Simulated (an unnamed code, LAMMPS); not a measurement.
## Liquid (Rb,Cs)F at 900 K (72 atoms): a single point

Aim: energy, forces, charges and density of states of liquid (Rb,Cs)F at 900 K (72 atoms) at a fixed geometry.

Method: Kohn-Sham DFT, PBEsol, PAW (set soft_2), plane waves, in the unnamed code.

## Step 1: Set-up

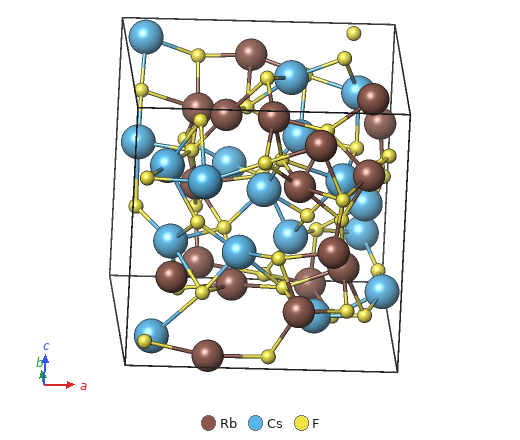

The cell as given, slightly off an axis (rubidium brown, caesium blue, fluorine yellow). Bonds to atoms that aren't drawn are left out. Some periodic images of atoms are drawn too.

The cell holds 72 atoms: 18 Rb, 18 Cs and 36 F. Its edges and angles: a = 13.374 Å, b = 13.374 Å, c = 13.374 Å, α = 90.0°, β = 90.0°, γ = 90.0°. 72 atoms (18 Rb, 18 Cs, 36 F) placed at random at 3.2 g/cm³, melted at 1800 K for 10 ps at fixed volume with the Lennard-Jones and Coulomb ion parameters for SPC/E (Joung and Cheatham, J. Phys. Chem. B 112, 9020 (2008)), full charges. Snapshot at the end of a hold of 20 ps at 900 K and fixed volume.

Before any run, some limits are plain. The network of bonds at the start is that of the classical potential that made the cell, and needn't be the one that DFT or experiment would give. The ion parameters were fitted for water, not for melts, so the starting structure of this cell may lie well off the real melt's. Only the Γ point is sampled, in a cell whose shortest periodic width is 13 Å. The levels lack spin–orbit coupling, which is large for the heavy elements here.

## Step 2: Making the structure

A classical potential supplies the starting structure, since it reaches far longer times than DFT.

This step: classical MD, Lennard-Jones and Coulomb ion parameters for SPC/E (Joung and Cheatham, J. Phys. Chem. B 112, 9020 (2008)), full charges (LAMMPS 22 Jul 2025 - Update 4).

Input file in.lmp:

```
# melt-quench of Rb18Cs18F36
units metal
atom_style charge
boundary p p p
region box block 0 13.3745 0 13.3745 0 13.3745
create_box 3 box
mass 1 85.4678   # Rb
mass 2 132.9055   # Cs
mass 3 18.9984   # F
create_atoms 1 random 18 825470 NULL overlap 2.2 maxtry 2000
create_atoms 2 random 18 825477 NULL overlap 2.2 maxtry 2000
create_atoms 3 random 36 825484 NULL overlap 2.2 maxtry 2000
pair_style lj/cut/coul/long 9.0
pair_modify mix arithmetic tail yes
pair_coeff 1 1 0.019302 3.0950   # Rb
pair_coeff 2 2 0.003897 3.6010   # Cs
pair_coeff 3 3 0.000321 4.0215   # F
set type 1 charge 1
set type 2 charge 1
set type 3 charge -1
kspace_style pppm 1.0e-4
neigh_modify delay 0 every 1 check yes
thermo_style custom step time temp pe press density
thermo_modify norm yes
timestep 0.002
thermo 100
min_style cg
minimize 1e-4 1e-4 200 2000
reset_timestep 0
velocity all create 1800 825471 mom yes dist gaussian
fix lim all nve/limit 0.05
fix lan all langevin 1800 1800 0.2 825472 zero yes
thermo 500
run 1000 post no
# [... 10 lines left out ...]
compute msd all msd com yes
thermo 2500
fix md all nvt temp 900 900 0.2
run 10000 post no
print "== T900: mean square displacement over the hold $(c_msd[4]:%.2f) A^2"
unfix md
uncompute msd
write_dump all custom T900.dump id type xs ys zs modify sort id
```

Launch:

```bash
lmp -in in.lmp -log none -nocite
```

Numbers of over 12 decimals in the logs are rounded to 6 here.

The program printed:

```text
LAMMPS (22 Jul 2025 - Update 4)
Created orthogonal box = (0 0 0) to (13.3745 13.3745 13.3745)
Created 18 atoms
Created 18 atoms
Created 36 atoms
PPPM initialization ...
  G vector (1/distance) = 0.30769675
  grid = 9 9 9
  estimated relative force accuracy = 7.6230623e-05
   Step          Time           Temp          PotEng         Press         Density
         0   0              0             -0.74312421     133981.17      3.2029951
       100   0.2            0             -3.8937481     -6558.7691      3.2029951
       111   0.222          0             -3.9009861     -6404.6605      3.2029951
Minimization stats:
  Stopping criterion = energy tolerance
  Energy initial, next-to-last, final =
    -0.743124207777401  -3.90063082903667  -3.90098612650423
  Force two-norm initial, final = 80.692627 0.38378445
  Iterations, force evaluations = 111 134
[... 8 lines left out ...]
      2499   4.998          1811.8496     -3.6718956      6182.2311      3.2029951
      3332   6.664          1917.4425     -3.6839452      4009.5722      3.2029951
      4165   8.33           1783.999      -3.6905377      3145.7339      3.2029951
      4998   9.996          1544.3426     -3.6761105      2044.8401      3.2029951
[... 2 lines left out ...]
   Step          Time           Temp          PotEng         Press         Density
[... 5 lines left out ...]
   Step          Time           Temp          PotEng         Press         Density
[... 2 lines left out ...]
     12500   25             728.99658     -3.7891118     -6619.6229      3.2029951
     15000   30             1015.5102     -3.7998673     -1398.5257      3.2029951
     17500   35             836.02635     -3.7945621     -4852.8639      3.2029951
     18500   37             876.05227     -3.7957824     -6201.5798      3.2029951
== T900: mean square displacement over the hold 23.01 A^2
```

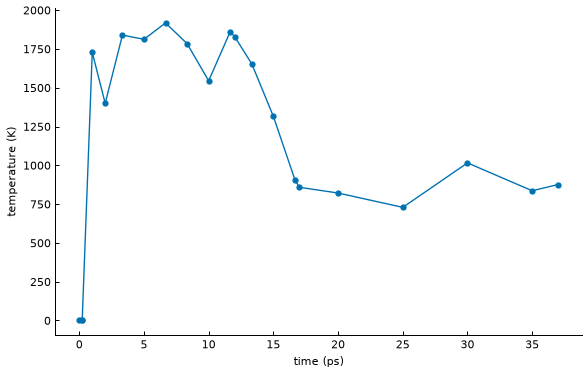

Temperature against time.

## Step 3: Plane-wave single point

The electrons are solved once, with the atoms held.

Input file input.yaml:

```yaml
crystal:
  lattice:
    - [13.3745, 0.0, 0.0]
    - [0.0, 13.3745, 0.0]
    - [0.0, 0.0, 13.3745]
  atoms:
    - { symbol: Rb, position: [0.40861, 0.44999, 0.16769] }
    - { symbol: Rb, position: [0.8749, 0.18392, 0.99228] }
    - { symbol: Rb, position: [0.74502, 0.01141, 0.45354] }
    - { symbol: Rb, position: [0.27819, 0.78137, 0.73061] }
    - { symbol: Rb, position: [0.87562, 0.2115, 0.68617] }
    - { symbol: Rb, position: [0.72256, 0.82952, 0.0466] }
    - { symbol: Rb, position: [0.80556, 0.31458, 0.29086] }
    - { symbol: Rb, position: [0.27974, 0.7166, 0.46301] }
    - { symbol: Rb, position: [0.62408, 0.21207, 0.63563] }
    - { symbol: Rb, position: [0.30779, 0.09303, 0.01315] }
    - { symbol: Rb, position: [0.4717, 0.9054, 0.90203] }
    - { symbol: Rb, position: [0.52076, 0.27328, 0.88076] }
    - { symbol: Rb, position: [0.29989, 0.71743, 0.15735] }
    - { symbol: Rb, position: [0.15849, 0.05555, 0.32837] }
    - { symbol: Rb, position: [0.63379, 0.08596, 0.19413] }
    - { symbol: Rb, position: [0.96067, 0.95263, 0.63156] }
    - { symbol: Rb, position: [0.3646, 0.53663, 0.79428] }
    - { symbol: Rb, position: [0.68142, 0.03655, 0.85705] }
    - { symbol: Cs, position: [0.71381, 0.42048, 0.06424] }
    - { symbol: Cs, position: [0.85992, 0.73452, 0.82404] }
    - { symbol: Cs, position: [0.63346, 0.6887, 0.2755] }
    - { symbol: Cs, position: [0.41277, 0.93116, 0.46884] }
    - { symbol: Cs, position: [0.17803, 0.46275, 0.32568] }
    - { symbol: Cs, position: [0.4174, 0.26943, 0.3564] }
    - { symbol: Cs, position: [0.51457, 0.5119, 0.51704] }
    - { symbol: Cs, position: [0.26722, 0.10374, 0.68304] }
    - { symbol: Cs, position: [0.14309, 0.33578, 0.66187] }
    - { symbol: Cs, position: [0.11322, 0.30699, 0.01016] }
    - { symbol: Cs, position: [0.91381, 0.97801, 0.19716] }
    - { symbol: Cs, position: [0.08142, 0.88484, 0.96692] }
    - { symbol: Cs, position: [0.79829, 0.46305, 0.57661] }
    - { symbol: Cs, position: [0.65247, 0.72654, 0.65124] }
    - { symbol: Cs, position: [0.60469, 0.6421, 0.90867] }
    - { symbol: Cs, position: [0.97051, 0.57054, 0.11327] }
    - { symbol: Cs, position: [0.90811, 0.77887, 0.37905] }
    - { symbol: Cs, position: [0.05552, 0.65435, 0.64004] }
    - { symbol: F, position: [0.50284, 0.4657, 0.96555] }
    - { symbol: F, position: [0.45164, 0.71358, 0.76599] }
    - { symbol: F, position: [0.96047, 0.41533, 0.69319] }
    - { symbol: F, position: [0.55108, 0.09077, 0.39787] }
    - { symbol: F, position: [0.78615, 0.26142, 0.4931] }
    - { symbol: F, position: [0.54671, 0.73442, 0.11174] }
    - { symbol: F, position: [0.24728, 0.57793, 0.63962] }
    - { symbol: F, position: [0.67044, 0.83493, 0.85288] }
    - { symbol: F, position: [0.29128, 0.8595, 0.32619] }
    - { symbol: F, position: [0.9678, 0.78702, 0.11919] }
    - { symbol: F, position: [0.58886, 0.31921, 0.20648] }
    - { symbol: F, position: [0.76974, 0.01195, 0.65738] }
    - { symbol: F, position: [0.3773, 0.53816, 0.35722] }
    - { symbol: F, position: [0.05548, 0.61594, 0.40399] }
    - { symbol: F, position: [0.21737, 0.53915, 0.11819] }
    - { symbol: F, position: [0.81476, 0.1537, 0.17848] }
    - { symbol: F, position: [0.06626, 0.77977, 0.79698] }
    - { symbol: F, position: [0.53028, 0.09237, 0.01555] }
    - { symbol: F, position: [0.074, 0.09829, 0.06107] }
    - { symbol: F, position: [0.84983, 0.98365, 0.96732] }
    - { symbol: F, position: [0.48428, 0.09126, 0.76643] }
    - { symbol: F, position: [0.56776, 0.40519, 0.67196] }
    - { symbol: F, position: [0.28964, 0.26608, 0.19747] }
    - { symbol: F, position: [0.68061, 0.53911, 0.4114] }
    - { symbol: F, position: [0.79388, 0.61637, 0.99706] }
    - { symbol: F, position: [0.24406, 0.90158, 0.5689] }
    - { symbol: F, position: [0.73941, 0.86269, 0.24537] }
    - { symbol: F, position: [0.27779, 0.90964, 0.89114] }
    - { symbol: F, position: [0.52313, 0.74009, 0.49282] }
    - { symbol: F, position: [0.8601, 0.69085, 0.62429] }
    - { symbol: F, position: [0.05712, 0.13284, 0.68184] }
    - { symbol: F, position: [0.89661, 0.37934, 0.08536] }
    - { symbol: F, position: [0.71738, 0.24422, 0.84342] }
    - { symbol: F, position: [0.25294, 0.28273, 0.85802] }
    - { symbol: F, position: [0.26011, 0.28138, 0.46508] }
    - { symbol: F, position: [0.98169, 0.9478, 0.42902] }
kpoints:
  mp_grid: { grid: [1, 1, 1] }
hamiltonian:
  xc: pbesol
scf:
  occupations: { method: gaussian, width: 0.05 }
output:
  forces: true
  stress: true
  populations: intrinsic
  dos:
    method: { smearing: { sigma: 0.15 } }
    de: 0.1
    projected: { site_lists: { Cs: [Cs], F: [F], Rb: [Rb] } }
  eigenvalues: true
  write_density: true
  write_potential: true
  volumetric_format: npy
```

Launch:

```bash
dft run input.yaml --threads 8 --pin off --max-ram 15872MiB --backend cpu --events-out ev --progress --plain --runs-dir out
```

The program printed:

```text
Engine: dft, aarch64-unknown-linux-gnu
Pseudopotentials: kind: paw
Pseudopotential: Rb, paw, valence charge 9, recommended cutoff 420 eV (normal), Rb.paw
Pseudopotential: Cs, paw, valence charge 9, recommended cutoff 420 eV (normal), Cs.paw
Pseudopotential: F, paw, valence charge 7, recommended cutoff 420 eV (normal), F.paw
[... 3 lines on functional and potentials left out ...]
Crystal: 72 atoms, lattice volume = 2392.394 Å³
Basis set: ecut = 420 eV, 46753 PW (Γ), exchange–correlation on 180×180×180 points (8 copies of the dense FFT grid, shifted against one another)
Bands: 360, of which v1, the nominal top of the filled ones, is band 288 counted from 1 (287 counted from 0)
Symmetry: 1 space group operations
Space group: P1 (ITA 1), of the structure as read, at distance tolerance 1.3e-4 Å
k-points: 1
[... 10 lines on functional and potentials left out ...]
Initial density: superposition of atomic densities (neutral atoms: chi_scale 0, normalization atom), corrected by the library's trained network
Initial wavefunctions: pseudopotential atomic-orbital guess
Functional: x = pbesol(κ = 0.804, μ = 0.123457), c = pbesol(β = 0.046)
SCF iter   1: F=—  HF=-187342.473157 eV  |F-HF|=—  |Δ(HF+E_count)|=         —  Δρ=7.90e-3  dr2=1.09e0  ethr=1.77e-3  ⟨swp⟩=7.0  Hψ=1658  notcnv=0  defer=55
preconditioner: auto → Resta (q_TF=auto, 2.152 Å⁻¹)  ε∞=2.7  [insulator: Δε(μ)=3.413 eV  Ē_g=13.569 eV  σ=0.050 eV  W_gap=1.00  n_scr=388 (ndim 8)  ℏωp=17.6 eV  f_vac=0.256  D(μ)=0.00/eV (n_scr^D=0)  ε∞_Penn≈2.7]
SCF iter   2: F=—  HF=-187342.245636 eV  |F-HF|=—  |Δ(HF+E_count)|=   2.28e-1  Δρ=3.30e-3  dr2=1.58e-1  ethr=1.88e-4  ⟨swp⟩=2.0  Hψ=688  notcnv=0  defer=68
SCF iter   3: F=—  HF=-187342.211257 eV  |F-HF|=—  |Δ(HF+E_count)|=   3.44e-2  Δρ=5.77e-4  dr2=1.76e-2  ethr=2.75e-5  ⟨swp⟩=2.0  Hψ=560  notcnv=0  defer=68
SCF iter   4: F=—  HF=-187342.212706 eV  |F-HF|=—  |Δ(HF+E_count)|=   1.45e-3  Δρ=2.90e-4  dr2=1.94e-3  ethr=3.06e-6  ⟨swp⟩=2.0  Hψ=509  notcnv=0  defer=68
SCF iter   5: F=—  HF=-187342.212751 eV  |F-HF|=—  |Δ(HF+E_count)|=   4.46e-5  Δρ=1.89e-4  dr2=6.37e-4  ethr=3.37e-7  ⟨swp⟩=2.0  Hψ=562  notcnv=0  defer=68
SCF iter   6: F=—  HF=-187342.212750 eV  |F-HF|=—  |Δ(HF+E_count)|=   9.41e-7  Δρ=3.24e-5  dr2=3.44e-5  ethr=1.11e-7  ⟨swp⟩=2.0  Hψ=560  notcnv=0  defer=68
SCF iter   7: F=—  HF=-187342.212971 eV  |F-HF|=—  |Δ(HF+E_count)|=   2.21e-4  Δρ=2.44e-5  dr2=1.01e-5  ethr=5.97e-9  ⟨swp⟩=2.0  Hψ=630  notcnv=0  defer=68
SCF iter   8: F=—  HF=-187342.212971 eV  |F-HF|=—  |Δ(HF+E_count)|=   2.28e-7  Δρ=6.37e-6  dr2=9.37e-7  ethr=1.75e-9  ⟨swp⟩=2.0  Hψ=561  notcnv=0  defer=68
SCF iter   9: F=-187342.212972 eV  HF=-187342.212971 eV  |F-HF|=7.61e-8  |Δ(HF+E_count)|=   7.73e-7  Δρ=1.50e-6  dr2=7.72e-8  ethr=1.74e-11  ⟨swp⟩=19.0  Hψ=3468  notcnv=0
SCF 1 converged in 9 iterations: F = -187342.212972 eV  dr2 = 7.72e-8
  greatest PAW one-centre occupation: 0.973 electrons in one spin orbital (limit 2), on the Rb atom at site 3 (counted from 0), in its partial waves of l = 0
WARN: The input density's exchange-correlation potential varies sharply where the density is thin. Do not read a vacuum level from v_tot or v_xc, or from such a field of the output density. On a cell that repeats whose density bears no net charge and no dipole along the vacuum's axis use v_es (v_loc + v_h of the components); [...]
SCF converged after 9 iterations
Free energy (F): -187342.212972 eV
Harris-Foulkes:  -187342.212971 eV  (|F-HF|=7.61e-8)
Internal energy: -187342.212972 eV  (E = F + TS)
E sigma→0 (E₀):  -187342.212972 eV
Fermi energy:    3.010946 eV
--- Per-component energies (eV) ---
  E_band       = -4123.488960
  E_kinetic    = 13460.746936
  E_local      = -46504.256659  (includes V_loc(G=0)·N_el)
  E_nonlocal   = 6353.356730
  E_hartree    = 17205.507346
  E_xc         = -8300.077587
  E_vxc        = -8416.611712  (∫ρ·V_xc dr)
  E_paw        = -142906.104599  (= ΣΔE_a)
  E_vpaw       = -3427.806138  (= ΣTr[D̂ρ^β])
  E_aug_tail   = 0.072642  (compensation charges beyond the density's cutoff)
  E_ewald      = -26657.806669
  E_core_change = 6.348889  (= ΣΔE_core)
  E_smearing   = -0.000000  (= −TS)
  E_closure    = 0.000000  (closes the sum)
  Σ components = -187342.212972   (vs F -187342.212972, Δ=0.00e0)
--- Forces (eV/Å), atoms counted from 1 ---
  atom   1  Rb     0.13111905    -0.24373358    -0.39848974
  atom   2  Rb    -0.03321759    -0.20072251     0.11391632
  atom   3  Rb    -0.30662072     0.34721471     0.01743487
  atom   4  Rb    -0.42858193     0.33304050    -0.00825324
  atom   5  Rb     0.05248484     0.23890634     0.00474096
  atom   6  Rb     0.44181310    -0.02990466     0.31809271
  atom   7  Rb    -0.40615538    -0.08249449     0.23148988
  atom   8  Rb    -0.04627339    -0.52223992    -0.04062528
  atom   9  Rb    -0.23116886     0.06276335     0.02719352
  atom  10  Rb     0.03632570     0.36417794    -0.05648292
  atom  11  Rb     0.12347150     0.10127656    -0.25444926
  atom  12  Rb    -0.08433675    -0.00752699     0.07056814
  atom  13  Rb     0.15665407    -0.02420880     0.27247728
  atom  14  Rb     0.09693971    -0.19039776     0.22521060
[...]
atom  71  F     -0.64598213    -0.15732946     0.44514805
  atom  72  F     -0.04882695     0.66095613    -0.03858754
  max |Σ_I F_I| component: 5.88e-5 eV/Å
--- Stress (GPa, compression-positive) ---
       -0.901728       0.168611       0.265104
        0.168610      -1.426158       0.020404
        0.265104       0.020404      -1.225789
  P = ⅓ Tr σ = -1.1846 GPa (-11.846 kbar)
--- Band table (eV) ---
  k-point 0: bands = ["-24.9481", "-24.3822", "-24.3672", "-24.2193", [... 344 levels ...], "8.4307", "8.4852", "8.5113", "8.5178", "8.5452", "8.5687", "8.5951", "8.6432", "8.6619", "8.7393", "8.7753", "8.7949"]
--- intrinsic populations: 72 sites ---
  site symbol       q [e]
     0     Rb      8.1502
     1     Rb      8.1416
     2     Rb      8.1308
[...]
71      F      7.8965
  spilling = 0.000000 (of n_electrons = 576.000000)
```

The job ended after 15 s (8 threads of Arm Neoverse V2, shared host; peak memory 2.7 GiB).

The program notes that the exchange-correlation potential is rough where the density is thin.

The run gave:

| Item | Value |
| --- | --- |
| free energy | -187342.2130 eV |
| free energy per atom | -2601.9752 eV/atom |
| SCF cycles | 9 |
| pressure | -1.185 GPa |
| r.m.s. force component | 0.2955 eV/Å |
| longest force | 1.149 eV/Å |
| Fermi energy | 3.011 eV |
| gap (highest filled to lowest empty level) | 3.582 eV |

Length of the force by element:

```tsv
element	coordination	atoms	mean length of the force (eV/Å)	spread	least	most
Cs	all	18	0.645	0.258	0.179	1.15
F	all	36	0.382	0.224	0.0923	1.04
Rb	all	18	0.393	0.138	0.110	0.670
```

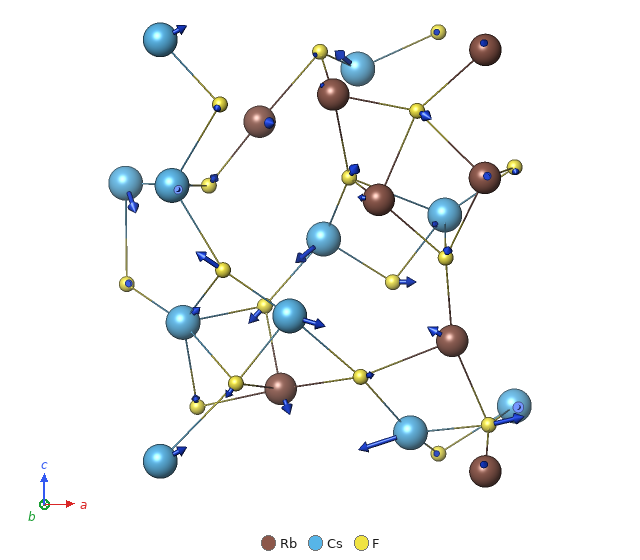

Forces as arrows; the longest in the cell is 1.15 eV/Å. Drawn is a slice 7 Å thick, seen along the normal of the ac plane.

Intrinsic-atomic-orbital charges by element:

```tsv
element	coordination	atoms	mean charge (e)	spread	least	most
Cs	all	18	0.919	0.0068	0.907	0.932
F	all	36	-0.892	0.009	-0.909	-0.875
Rb	all	18	0.866	0.0119	0.839	0.890
```

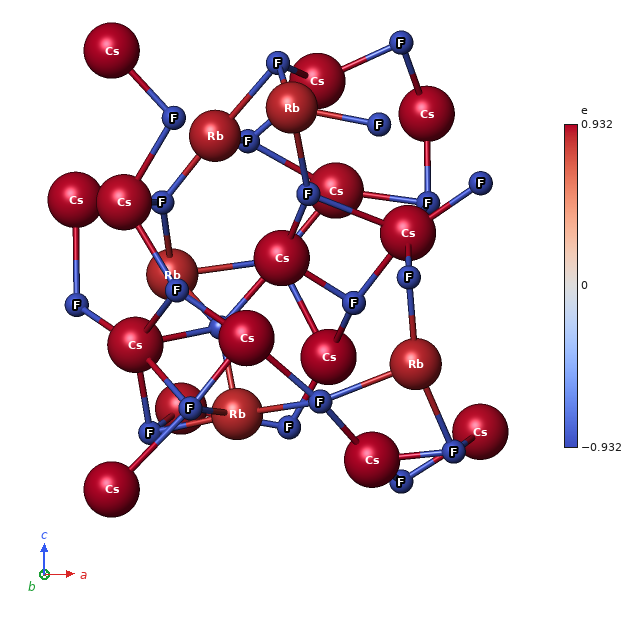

Atoms coloured by intrinsic-atomic-orbital charge. Drawn is a slice 7 Å thick, seen along the normal of the ac plane.

Density of states as counts of states in windows of 1 eV (from the Fermi level), total and the larger projections:

```tsv
from (eV)	to (eV)	total	F p	Cs p	Rb s	Cs s
-10	-9	6.0	0.1	1.9	0.0	0.0
-9	-8	49.7	1.5	47.3	0.2	0.2
-8	-7	56.2	2.0	53.3	0.2	0.2
-7	-6	0.1	0.0	0.1	0.0	0.0
-6	-4	0.0	0.0	0.0	0.0	0.0
-4	-3	71.9	68.0	1.1	0.6	0.4
-3	-2	138.9	132.4	2.4	0.7	0.6
-2	-1	5.2	4.8	0.3	0.0	0.0
-1	1	0.0	0.0	0.0	0.0	0.0
1	2	2.0	0.0	0.0	1.0	0.8
2	3	7.0	0.2	0.1	3.2	2.3
3	4	27.0	0.8	0.3	8.0	8.6
4	5	56.5	0.9	0.2	7.7	7.6
```

Between -26 and -10 eV lie 215 more states.

The stored curve holds about 543 of the 576 electrons; the rest, give or take the few that broadening carries across the Fermi level, lie in deeper levels below its range.

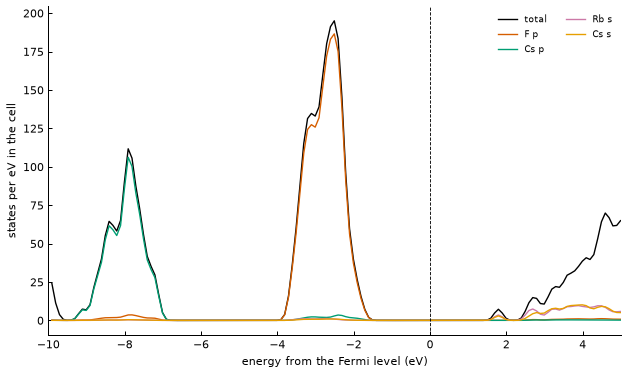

Total and projected density of states, with the broadening of the input.

The levels nearest the highest filled one (over half full), pooled over k-points and spins:

```tsv
level less the highest filled one (eV)	occupation
-0.339	2
-0.279	2
-0.226	2
-0.185	2
-0.130	2
0	2
3.58	0
4.38	0
4.51	0
4.62	0
4.85	0
4.98	0
```

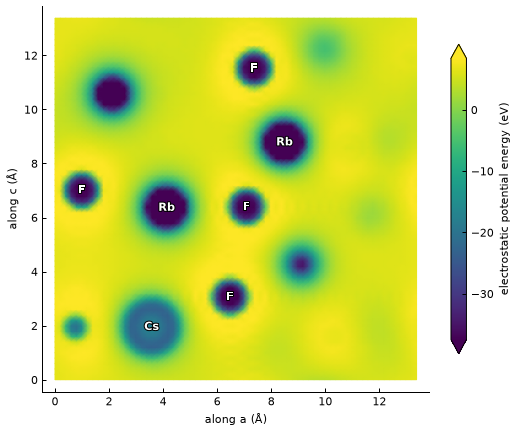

Electrostatic potential energy in the ac plane at fractional y = 0.091, with atoms of Rb and Cs and F within 0.2 Å of it. With pseudopotentials it is smooth inside the atoms' cores, unlike the true potential. The map starts off the cell's origin, so that atoms lie inside it.

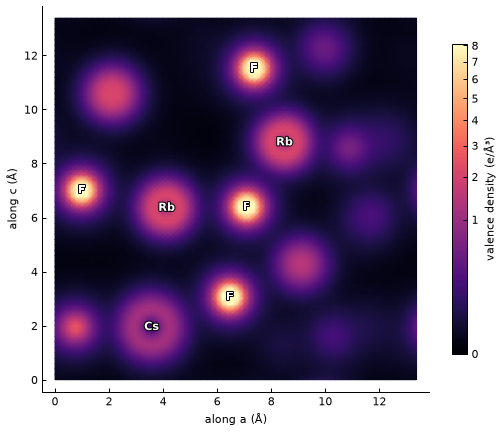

Valence density in the ac plane at fractional y = 0.091, with atoms of Rb and Cs and F within 0.2 Å of it. It is the smooth field of the valence electrons, not physical close to the nuclei. The map starts off the cell's origin, so that atoms lie inside it. The colour scale is stretched toward low values.

Mean intrinsic-atomic-orbital charges: Cs +0.92, F -0.89, Rb +0.87 e. The largest share in the top eV of filled states is F p (97 % of the projected weight), and in the lowest eV of empty states Rb s (56 % of the projected weight).

(Part 1 of 2 ends here.)

[Logs are printed without paths, hosts, clocks, repeated set-up lines and the standing remarks that a program may print on its own settings, such as how far it seeks lower states.]

[Hosts, paths, dates, database ids (printed as entryN), source tags and the programs' standing remarks are cut or masked in the printed files.]
